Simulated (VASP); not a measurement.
# The band structure of Nb₃Ir, by element

Nb₃Ir (space group Pm3̄n, No. 223); a = 5.065 Å. Computed with PBEsol in VASP (6 × 6 × 6 k-points). The size of the dots shows how much of each state lies on each element, as shares of the weight projected on atoms.

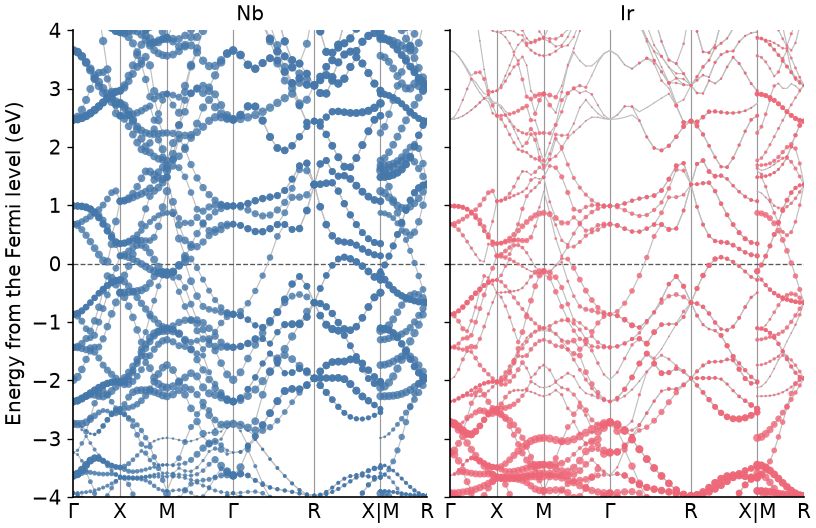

Within 0.3 eV of the Fermi level the states on these lines have 74 % of their weight on Nb and 26 % on Ir. Spin–orbit coupling is left out; with Ir in the crystal it would split and shift some of these bands, gaps included.

Measured cost: 3.4 min on 8 MPI ranks of AMD EPYC 7R43 (Zen 3), shared host (VASP, SCF and bands, PBEsol, Nb3Ir, 8 atoms, k-mesh 6×6×6, cutoff 400 eV).
